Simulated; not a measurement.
# MoTe₂: electron bands

MoTe₂ (space group P6₃/mmc, No. 194), a = 3.518 Å and c = 13.974 Å. These bands were computed with PBEsol (a plane-wave cutoff of 420 eV and 12 × 12 × 2 k-points). Dots are the computed points. Zero is the top of the valence band.

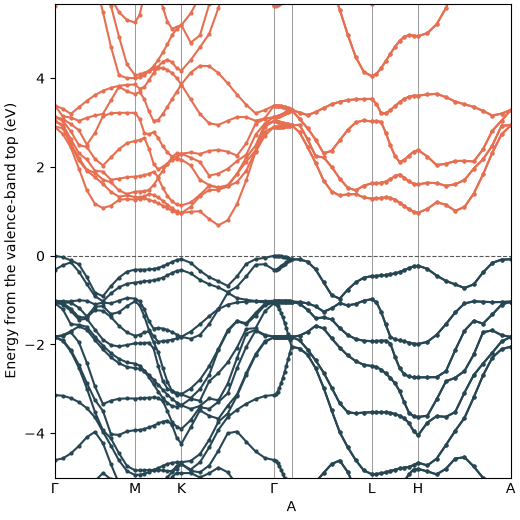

## Questions

1. Where on the path is the highest filled state?
2. Where is the bottom of the conduction band?
3. Is the gap on this path direct, and how large is it?

## Answers

1. At Γ.
2. Between K and Γ (about 40 % of the way from K).
3. Indirect, 0.69 eV; the smallest vertical gap is 1.04 eV.

Spin–orbit coupling is left out; with Te in the crystal it would split and shift some of these bands, gaps included.

The run (SCF, bands and DOS, PBEsol, Te2Mo, 6 atoms, k-mesh 12×12×2, cutoff 420 eV, dense mesh 18×18×4) took 26 s on 4 threads of Arm Neoverse V2, shared host.
